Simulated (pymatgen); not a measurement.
# X-ray and neutron powder patterns of MnCO₃

MnCO₃ (space group R3c, No. 161), with a = 4.778 Å and c = 15.508 Å (computed by DFT). The two patterns below are simulations from the same structure, for Mo Kα₁ radiation (0.7093 Å) and neutrons of 1.225 Å (without magnetic scattering). The axis d doesn’t depend on the wavelength, so lines of the same planes stand at the same place.

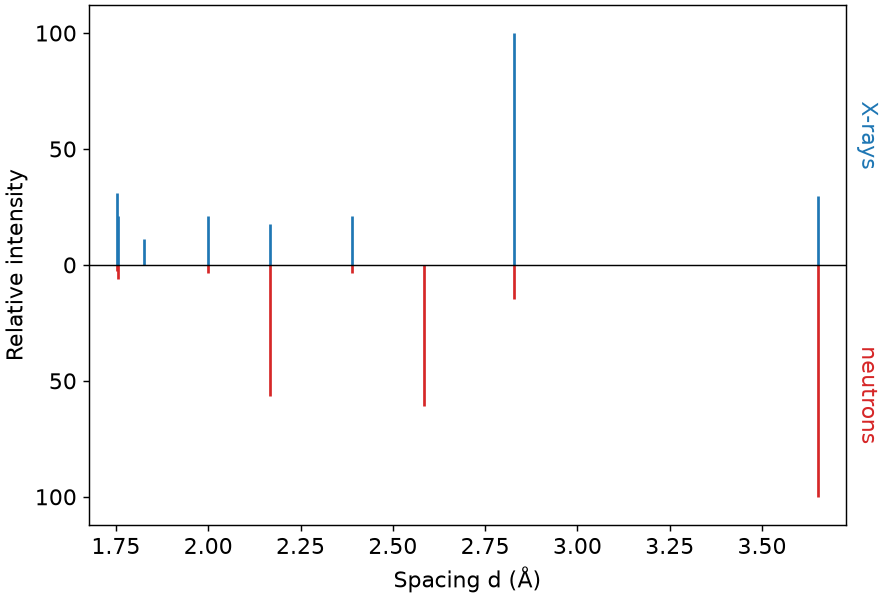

In the range that both cover, (104) (d = 2.829 Å) is the strongest line with X-rays and (012) (d = 3.650 Å) with neutrons. (012) goes from 30 % with X-rays to 100 % with neutrons. (104) goes from 100 % with X-rays to 15 % with neutrons. X-rays scatter from electrons, so Mn with 25 of them outweighs C with 6, and the atoms' scattering falls off towards small d. Neutrons scatter from nuclei, without such a fall-off, and with scattering lengths that have nothing to do with the number of electrons: −3.7 fm for Mn, 5.8 fm for O and 6.6 fm for C. The negative sign of Mn means a phase opposite to that of the other nuclei. The X-ray pattern was computed with B factors of 0.5 to 1.0 Å², the neutron pattern with the atoms at rest. Both patterns are scaled to their strongest line in the range shown; lines under about 1 % are missing. The run says nothing on whether this crystal structure is the stable one.

What the underlying runs cost (pymatgen, MnCO3), all on 1 thread of Arm Neoverse V2, shared host:

| run | wall time |
| --- | --- |
| X-ray powder pattern | 1.4 s |
| neutron powder pattern | 1.4 s |
